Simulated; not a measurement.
# V_Sr in SrAl2S4 (Cccm), charge +1, part 2 of 2

Aim: the structure, spin and electronic states of V_Sr in SrAl2S4 (Cccm) with charge +1. The model is a cell of 56 host atoms with 1 Sr taken out.

Plane-wave PAW DFT, PBEsol; relaxation and single points of a defect supercell at fixed charge in a uniform background.

So far: Set-up; Relaxation, PBEsol.

**2. Relaxation, PBEsol (continued)**

Level of this step: plane-wave PAW DFT, PBEsol; relaxation of all atoms of a defect supercell at fixed charge in a uniform background.

Relaxation path:

| step | energy less that of the first step (eV) | largest force component (eV/Å) |
| --- | --- | --- |
| 1 | 0.0000 | 1.1028 |
| 2 | -0.5456 | 0.5036 |
| 3 | -0.6856 | 0.0550 |
| 4 | -0.6730 | 0.0883 |
| 5 | -0.6918 | 0.0148 |

Relaxation step 4 was tried and not accepted.

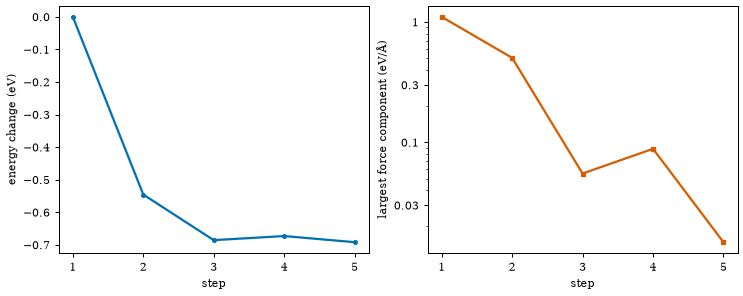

Energy and largest force along the relaxation.

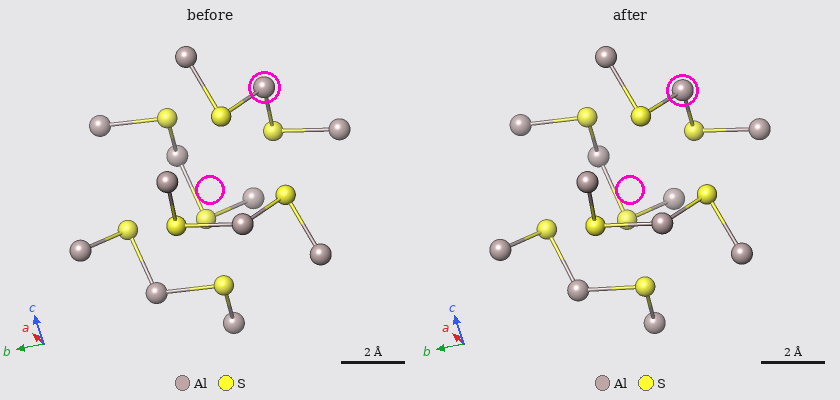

Before and after: the atoms that start within 5 Å of the centre. Al14, which moves most, is ringed if it is among them. A ring with no atom in it marks the empty centre.

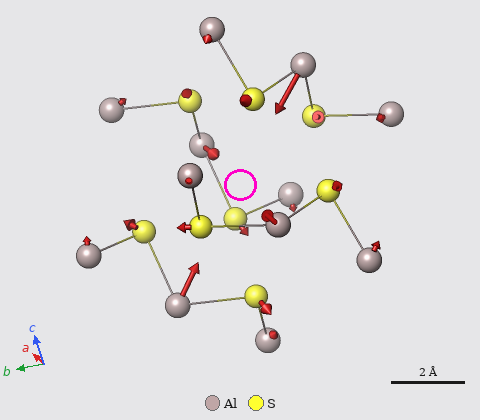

Displacements in the relaxation from the typed sites near the centre, exaggerated, the mean shift taken out; the longest in the cell stands for 0.13 Å. A ring marks the centre wherever it is empty.

The atoms that moved most (Å, from the sites as typed, ahead of the random displacement, the mean shift of all atoms taken out):

| atom | dx | dy | dz | length |
| --- | --- | --- | --- | --- |
| Al14 | 0.002 | -0.090 | 0.091 | 0.128 |
| Al19 | 0.002 | 0.077 | -0.069 | 0.103 |
| Al10 | -0.001 | 0.070 | 0.074 | 0.102 |
| Al20 | -0.004 | -0.066 | -0.070 | 0.096 |
| S44 | -0.035 | 0.035 | 0.040 | 0.064 |
| S30 | 0.038 | -0.039 | -0.029 | 0.062 |
| S43 | -0.023 | -0.048 | -0.030 | 0.061 |
| S54 | 0.024 | -0.021 | 0.050 | 0.059 |

The largest force component ends at 0.0148 eV/Å, within the tolerance of 0.02 eV/Å. The energy fell by 0.69 eV, counted from the randomly displaced start.

Neighbours of the ideal centre at the end:

| atom | distance (Å) |
| --- | --- |
| S37 | 3.074 |
| S26 | 3.079 |
| S34 | 3.100 |
| S30 | 3.106 |
| S42 | 3.113 |
| S46 | 3.117 |
| S44 | 3.153 |
| S43 | 3.155 |

**3. Single point on the relaxed structure**

Defect states can disperse in a cell of this size, so the energy is taken again at a 2×2×2 shifted mesh, on the relaxed structure. This run also reports how far each state near the gap is spread, and the spin density at the nuclei.

The sampling is now a 2×2×2 shifted mesh.

The input, qp1_M3.point/input.yaml:

```yaml
crystal:
  checkpoint: "../qp1_M3.relax.run"
  host: checkpoint
total_charge: 1
basis:
  ecutwfc: 420
  xc_grid: 2
hamiltonian:
  xc: pbesol
kpoints:
  mp_grid: { grid: [2, 2, 2], shift: [0.5, 0.5, 0.5] }
magnetization:
  spin_polarized: true
  initial_magnetization: 3
  spin_locking: { lock_magnetization: hard }
scf:
  occupations: { method: fermi_dirac, width: 0.01 }
  max_iter: 100
output:
  forces: true
  eigenvalues: true
  charged_corrections:
    epsilon: [5.15, 4.65, 4.64]
    static_epsilon: [9.32, 8.46, 7.92]
    defect_position: [0.875, 0.375, 0.125]
  eigenstates: { localisation: true }
  populations: true
  efg: {}
checkpoint:
  read: "../qp1_M3.relax.run"
  write: "../qp1_M3.point.run"
  compress: false
  write_wavefunctions: false
  write_every: 100000
```

Launch:

```bash
$ dft run input.yaml --threads 4 --pin off --max-ram 7536MiB --backend cpu --events-out ev --progress --plain --runs-dir out
```

Numbers of over 12 decimals in the logs are rounded to 6 here.

What it wrote:

```text
[...]
crystal.checkpoint: the structure is that of <dir>, a `relax` run, at its step 5: its result, under pbesol at a charge of 1 e; 55 atoms read, 0 with a starting moment; crystal.structure_sha256 for this input is
Sr: output.efg is read without spin–orbit coupling, which moves field gradients at and beside such atoms by some per cent and up to a factor of two; PAW files take it under magnetization.noncollinear and magnetization.spin_orbit
[...]
Crystal: 55 atoms, lattice volume = 1277.713 Å³
Basis set: ecut = 420 eV, 24919 PW (Γ), exchange–correlation on 200×162×160 points (8 copies of the dense FFT grid, shifted against one another)
Bands: 211, of which v1, the nominal top of the filled ones, is band 155 counted from 1 (154 counted from 0)
Symmetry: 1 space group operations
[...]
k-points: 4 of 8 (time reversal used)
[...]
Stability of the state it starts from, as read at its close in the collinear treatment: not read negative (Ritz values of 1 − χ₀K, real part plus size of imaginary part, from 0.92 to 1.0, by its mixing steps under no symmetry); [...]
Starting moments: Σ|m| = 3 μB on 55 of 55 sites; this step starts from the density that it was given
[...]
iter 1 solved again at ethr=1.02e-5 eV; its pass at ethr=3.10e-3 eV (dr2=3.16e-2 eV) is discarded
[...]
SCF iter  12: F=-61233.428624 eV  HF=-61233.428624 eV  |F-HF|=3.06e-10  |Δ(HF+E_count)|=   7.90e-9  Δρ=2.58e-7 (↑1.07e-7 ↓2.58e-7)  dr2=4.39e-9  dr2_m=1.59e-10  M=3.000 μB ∫|m|=3.129 μB  ethr=8.63e-12  ⟨swp⟩=3.1  Hψ=3504  notcnv=0
SCF 1 converged in 12 iterations: F = -61233.428624 eV  dr2 = 4.39e-9
[...]
SCF converged after 12 iterations
[...]
Magnetization: 3.0000 μB (156.0000 up, 153.0000 down)
Absolute magnetization: 3.1265 μB (∫|ρ↑−ρ↓|, with the PAW one-centre terms)
[...]
Per-site moments (μB) at R_I (Å): [(0.00479832, 1.261506), (0.0012828, 1.269703), (0.00488029, 1.265834), [... 52 left out ...]
Free energy (F): -61233.428624 eV
[...]
Internal energy: -61233.425566 eV  (E = F + TS)
E sigma→0 (E₀):  -61233.427095 eV
Entropy (-TS):   -0.003058 eV (-0.056 meV/atom)
Fermi energy:    3.946249 (↑ 6.040131, ↓ 3.927019) eV
[...]
--- Forces (eV/Å), atoms counted from 1 ---
  atom   1  Sr    -0.00238676     0.02008603    -0.02019859
  atom   2  Sr     0.00194235    -0.00626395     0.00213035
  [... 11 atoms left out ...]
  atom  14  Al     0.08495684     0.02246282    -0.04710208
  [... 4 atoms left out ...]
  atom  19  Al     0.06657535    -0.06016352     0.00727057
  [... 6 atoms left out ...]
  atom  26  S      0.00200147     0.05557045    -0.01415531
  [... 3 atoms left out ...]
  atom  30  S     -0.00732149    -0.04858182     0.04924786
  [... 3 atoms left out ...]
  atom  34  S      0.03950350     0.05627359    -0.05186194
  [... 2 atoms left out ...]
  atom  37  S     -0.02231508    -0.02656844     0.02385243
  [... 4 atoms left out ...]
  atom  42  S      0.02670504     0.02523313    -0.00040437
  atom  43  S      0.01564635     0.04863805    -0.03792615
  atom  44  S      0.01566510    -0.05477608     0.03721405
  [... 1 atom left out ...]
  atom  46  S     -0.01609610    -0.01821076     0.04114618
  [... 9 atoms left out ...]
  max |Σ_I F_I| component: 2.13e-5 eV/Å
--- PAW observables at the nuclei: V_zz in 10²¹ V/m², potentials from the cell's mean, atoms counted from 1 ---
  [... 26 lines on atoms farther from the defect left out ...]
  atom  14  Al V_zz =    -1.280071   η = 0.2564   by run symmetry: allowed
            electrostatic potential = -1226.106719 V   contact ρ = 10041.455628 e/Å³   contact ρ_s (e/Å³): all electrons -0.090478, valence -0.090013
  [... 8 lines on atoms farther from the defect left out ...]
  atom  19  Al V_zz =    -1.262227   η = 0.3005   by run symmetry: allowed
[...]
atom  26  S  V_zz =    -2.188595   η = 0.6405   by run symmetry: allowed
[...]
atom  30  S  V_zz =    -2.544758   η = 0.3736   by run symmetry: allowed
[...]
atom  34  S  V_zz =    -2.718240   η = 0.3387   by run symmetry: allowed
[...]
atom  37  S  V_zz =    -2.138039   η = 0.5559   by run symmetry: allowed
[...]
atom  42  S  V_zz =    -2.112750   η = 0.6500   by run symmetry: allowed
[...]
atom  43  S  V_zz =    -2.073530   η = 0.2793   by run symmetry: allowed
[...]
atom  44  S  V_zz =    -2.339232   η = 0.4513   by run symmetry: allowed
[...]
atom  46  S  V_zz =    -1.865361   η = 0.3511   by run symmetry: allowed
[...]
F Makov-Payne    = n/a  (the rows are of the electrons' constant alone; dft place-levels tells what screens the charge)
[...]
--- Band table (eV; the first three rows and the last of 8) ---
[...]
[... further k-points left out ...]
--- Löwdin populations: 55 sites ---
  site symbol       q [e]    m [muB]
     0     Sr      8.3232    -0.0004
     1     Sr      8.3151    -0.0002
  [... 11 atoms left out ...]
    13     Al      2.4103    -0.0101
  [... 4 atoms left out ...]
    18     Al      2.4112    -0.0099
  [... 6 atoms left out ...]
    25      S      6.3935     0.1987
  [... 3 atoms left out ...]
    29      S      6.3941     0.2032
  [... 3 atoms left out ...]
    33      S      6.3943     0.2073
  [... 2 atoms left out ...]
    36      S      6.3887     0.2107
  [... 4 atoms left out ...]
    41      S      6.3934     0.1933
    42      S      6.3909     0.2067
    43      S      6.3921     0.2009
  [... 1 atom left out ...]
    45      S      6.3884     0.2048
  [... 9 atoms left out ...]
  spilling = 0.012182 (of n_electrons = 309.000000)
```

Wall time 3.1 min (4 threads of Arm Neoverse V1, shared host); peak memory 5.4 GiB; 12 min of CPU time.

Under PBEsol at a 2×2×2 shifted mesh the largest force component on this structure is 0.10 eV/Å.

From eigenstates.tsv, first k-point; energies on the run's zero. The participation number counts the atoms that a state is spread over, of 55; bands count from 0.

| spin | band | energy (eV) | occupation | participation | largest share on | share |
| --- | --- | --- | --- | --- | --- | --- |
| down | 146 | 3.608 | 1.00 | 27.5 | S44 | 0.09 |
| down | 147 | 3.645 | 1.00 | 29.8 | S26 | 0.06 |
| down | 148 | 3.698 | 1.00 | 27.3 | S42 | 0.07 |
| down | 149 | 3.735 | 1.00 | 19.1 | S42 | 0.11 |
| down | 150 | 3.780 | 1.00 | 17.4 | S30 | 0.12 |
| down | 151 | 3.910 | 0.84 | 33.1 | S26 | 0.08 |
| down | 152 | 3.955 | 0.06 | 34.7 | S42 | 0.06 |
| down | 153 | 4.022 | 0.00 | 33.4 | S30 | 0.06 |
| down | 154 | 4.076 | 0.00 | 21.2 | S37 | 0.12 |
| down | 155 | 4.100 | 0.00 | 22.6 | S42 | 0.09 |
| down | 156 | 8.131 | 0.00 | 35.8 | Sr5 | 0.07 |
| up | 150 | 3.617 | 1.00 | 26.7 | S37 | 0.09 |
| up | 151 | 3.810 | 1.00 | 36.4 | S26 | 0.05 |
| up | 152 | 3.852 | 1.00 | 36.9 | S42 | 0.05 |
| up | 153 | 3.900 | 1.00 | 30.0 | S46 | 0.06 |
| up | 154 | 3.919 | 1.00 | 23.8 | S43 | 0.11 |
| up | 155 | 3.935 | 1.00 | 28.9 | S42 | 0.08 |
| up | 156 | 8.114 | 0.00 | 36.0 | Sr5 | 0.07 |
| up | 157 | 8.191 | 0.00 | 35.7 | Sr4 | 0.07 |
| up | 158 | 8.225 | 0.00 | 39.9 | Al17 | 0.05 |
| up | 159 | 8.293 | 0.00 | 51.1 | Sr6 | 0.04 |
| up | 160 | 8.322 | 0.00 | 49.7 | Al14 | 0.03 |

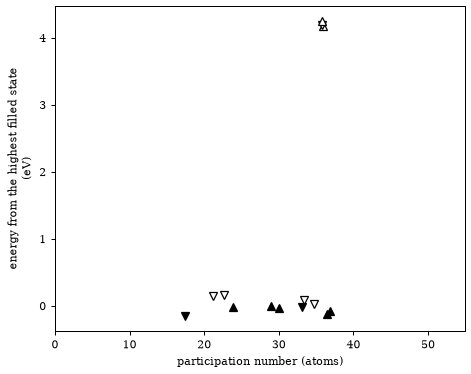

States next to the filling edge at the first k-point: energy against spread. Filled marks are occupied, open marks empty; triangles up and down are the spins.

Valence electrons by atom (Löwdin), nearest atoms first, with the excess over far atoms of the same element, which can also hold differences between inequivalent host sites (the log counts sites from 0):

| atom | distance from the centre (Å) | electrons | excess |
| --- | --- | --- | --- |
| S37 | 3.07 | 6.389 | -0.147 |
| S26 | 3.08 | 6.394 | -0.143 |
| S34 | 3.10 | 6.394 | -0.142 |
| S30 | 3.11 | 6.394 | -0.142 |
| S42 | 3.11 | 6.393 | -0.143 |
| S46 | 3.12 | 6.388 | -0.148 |
| S44 | 3.15 | 6.392 | -0.144 |
| S43 | 3.15 | 6.391 | -0.145 |

The largest moments in the atoms' spheres: S37 0.12, S43 0.12, S34 0.12, S46 0.12, S44 0.11, S30 0.11 μB.

Contact couplings A = (2/3) μ0 ge μB gN μN ρs / (2S h), for each element's most abundant magnetic isotope:

| atom | isotope | distance from the centre (Å) | contact spin density (e/Å³) | A (MHz) |
| --- | --- | --- | --- | --- |
| Al20 | 27Al | 3.66 | -0.0931 | -5.4 |
| Al19 | 27Al | 3.65 | -0.0928 | -5.3 |
| Al14 | 27Al | 3.64 | -0.0905 | -5.2 |
| Al10 | 27Al | 3.66 | -0.0887 | -5.1 |
| Al17 | 27Al | 4.66 | -0.0699 | -4.0 |
| Al11 | 27Al | 4.65 | -0.0688 | -4.0 |
| Al15 | 27Al | 4.66 | -0.0684 | -3.9 |
| Al22 | 27Al | 4.64 | -0.0682 | -3.9 |
| Al18 | 27Al | 4.64 | -0.0673 | -3.9 |
| Al21 | 27Al | 4.63 | -0.0660 | -3.8 |

From the caveats of place-levels on the PBEsol run of this state at a 2×2×2 shifted mesh, each cut to its opening words:

- charge +1 (3 μB): it parts from the run at its places by a charge that spreads by about 2.7 Å along one vector (1.6 Å or more is wide), by its potential at epsilon [5.15, 4.65, [...]
- charge +1 (3 μB): its alignment with the host at atomic sites is doubtful: the mean over the far sites moves by +0.0780 eV from their farther parts to their nearer, more than [...]
- charge +1 (3 μB): the host's ions (past the first shell or, of a walk that freed a part, those that it held) aren't shown at rest: they stand up to 0.125 Å off their sites, 2.20 [...]
- charge +1 (3 μB): its moments are held at its close (magnetization.spin_locking), by a field of 0.019 eV a Bohr magneton, and its energy and levels are of the state that this [...]

**4. What came out**

| Item | Value |
| --- | --- |
| charge | +1 |
| total moment | 3.00 μB, locked in the input |
| energy over the lowest state of this charge, uncorrected | 0.02 eV |
| energy gained in the first finished relaxation of this state as set up | 0.69 eV, from the randomly displaced start |
| largest displacement from the ideal sites | 0.13 Å |
| atoms nearest to the centre | S 3.07, S 3.08, S 3.10, S 3.11, S 3.11, S 3.12, S 3.15, S 3.15 Å |
| states at the filling edge | filled in part |
| largest moment in an atom's sphere | 0.12 μB on S37; 7 others come within a tenth of that |

What this shows: At charge +1 the cell relaxes by 0.69 eV from its start (a figure that depends in part on that start) in its first finished relaxation; after the last one (PBEsol) atoms stand up to 0.13 Å from the ideal sites. place-levels (PBEsol) holds charge +1 at 1 μB (lowest) and 3 μB (0.04 eV over the lowest), and puts (+1/0) at 0.00 eV (with band filling) above the valence top, with a gap of 3.80 eV. Another run of this charge, with another spin or start, lies 0.02 eV lower under PBEsol at a 2×2×2 shifted mesh, a margin that sampling or further relaxation can turn. The energy fell by 0.692 eV from the randomly displaced start; against the sites as typed, Al14 ends farthest off, by 0.13 Å, once the mean shift is taken out. Under PBEsol at a 2×2×2 shifted mesh, some levels at the filling edge are filled in part, under a smearing of 0.01 eV. Under PBEsol the spin or a carrier reads as spread out; as far as it is, those hyperfine couplings shrink as the cell grows and aren't those of a centre alone. Keep in mind: PBEsol makes the gap too small and tends to spread out bound carriers.

[Logs are printed without paths, hosts, clocks, repeated set-up lines and the standing remarks that a program may print on its own settings, such as how far it seeks lower states.]

[Hosts, paths, dates, database ids (printed as entryN), source tags and the programs' standing remarks are cut or masked in the printed files.]

[A defect's name tells the site on which it was built; relaxed atoms can leave that site.]

[For some hosts the program warned that the k-mesh of the response run may be too coarse for force constants and the static dielectric constant; such warnings are not shown here.]
